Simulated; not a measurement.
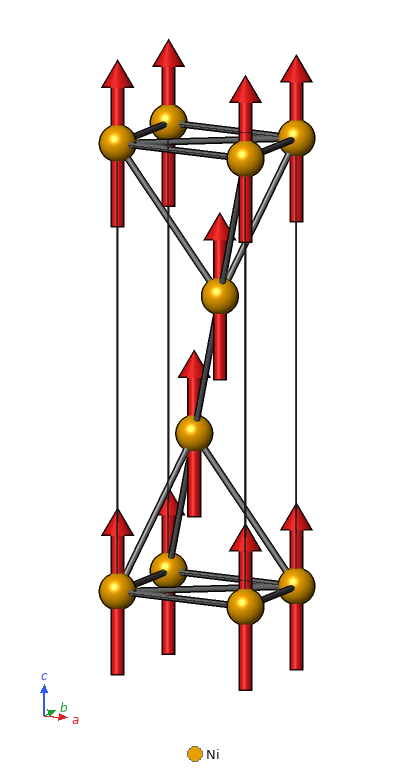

A ball-and-stick rendering, viewed slightly off an axis. Atoms at the boundary of the simulation cell (the box) are drawn once for each face, edge or corner they touch. Arrows are the site magnetic moments above 0.25 μB; longer means larger, and red and blue are up and down (without spin-orbit coupling the axis itself is arbitrary).

This is the state reached for Ni. The numbers come from DFT PBE, scalar-relativistic, plane waves, PAW, using a cutoff energy of 420 eV, the zone sampled with 18×18×8 points, Gaussian smearing of 0.1 eV, collinear spins.

Name the magnetic order and give the moments.

Ferromagnetic (within this cell). Site moments: 3 Ni +0.7 μB. The net spin moment of the whole cell is 1.9 μB.

Its origin is a structure as deposited in the Crystallography Open Database. Earlier steps of the study may have refined or changed the cell and positions. It was run through an electronic-structure code as a DFT input.

The PBE single point behind this (3 atoms in its input) took 12 s on 4 threads of Arm Neoverse V2, with a peak memory of 0.74 GiB. Launch command: `dft run input.yaml --threads 4 --pin off --max-ram 12288MiB --backend cpu --events-out ev --progress --plain --runs-dir out`. The host was shared, and the program was a development build.
